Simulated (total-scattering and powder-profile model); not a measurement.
# How small crystallites broaden the lines of RbCrCl₃

RbCrCl₃ (space group C2/c, No. 15), with a = 12.249 Å, b = 7.012 Å, c = 12.750 Å and β = 94.5° (computed by DFT). The lines were simulated for X-rays of 0.8266 Å with everything equal but the crystallites: large ones, ones of 50 nm and 30 nm, and ones with a microstrain of 0.4 %. The left panel shows the shape that the simulation gives one line, without its neighbours; the right one shows the widths of all lines.

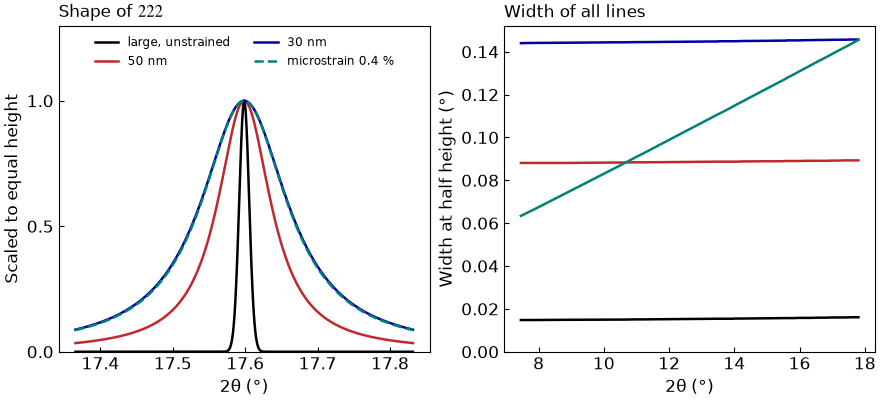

(222) at 17.6° is 0.016° wide for large, unstrained crystallites, which is the instrument's share, and 0.146° for crystallites of 30 nm. Scherrer's formula D = 0.9λ/(β cos θ), with the difference of 0.130° as β, gives 33 nm against the 30 nm put in; the two widths don't simply add, since the instrument's part is Gaussian and that of the size Lorentzian. Microstrain, a spread of the lattice constants, broadens lines by 4ε tan θ and so acts most at high angles (0.063° to 0.145° wide over this range at 0.4 %), while the size broadens them by 1/cos θ, nearly evenly at low angles. That difference tells the two apart. The run says nothing on whether this crystal structure is the stable one.
